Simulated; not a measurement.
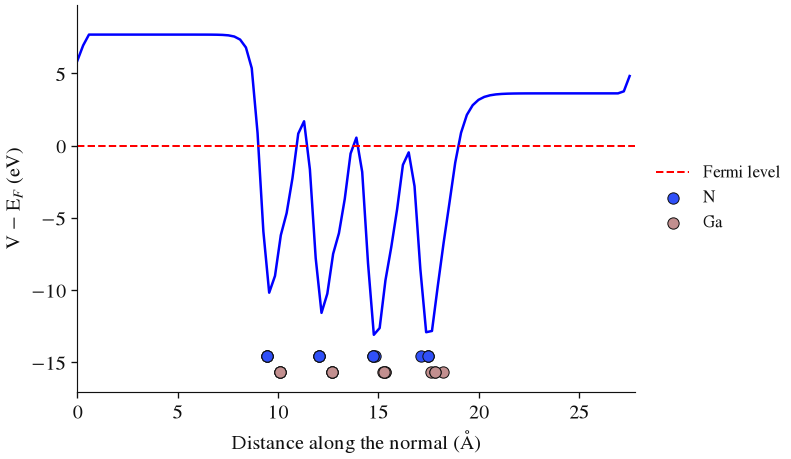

Plane-averaged electrostatic potential energy of an electron across the slab; circles at the bottom mark the heights of the atoms.

Calculation on a (001) slab cut from GaN (P6_3mc), ended by Ga above and N below, 32 atoms in the cell, the slab at its places in the relaxed adsorbed structure; a = 6.39 Å, b = 6.39 Å, c = 27.81 Å, α = 90.00°, β = 90.00°, γ = 120.00°.

Computed with an electronic-structure code: DFT PBE+D3(BJ), scalar-relativistic, plane waves, PAW, no spin polarisation, 3×3×1 k mesh, 420 eV cutoff.

### Read off the work function of each face.

The work function is 3.62 eV at the right face and 7.69 eV at the left.

### Do the two faces differ, and what does that say about the slab's dipole?

The vacuum level is 4.07 eV higher at the left than at the right, so the slab carries a dipole along its normal; the ramp in the vacuum, at or near the edge of the plot, is the dipole correction that keeps each side flat.

### How thick are slab and vacuum?

The outermost atoms are 8.8 Å apart, which leaves 19.0 Å of vacuum in a cell 27.8 Å high.

The atoms aren't at rest in this cell (largest force 2.3 eV/Å), so the relaxed material can differ.

The PBE+D3(BJ) single point behind this (32 atoms in its input) took 62 s on 4 threads of Intel Xeon Platinum 8488C (Sapphire Rapids), with a peak memory of 3.2 GiB. Launch command: `dft run input.yaml --threads 4 --pin off --max-ram 10240MiB --backend cpu --events-out ev --progress --plain --runs-dir out`. The host was shared, and the program was a development build.
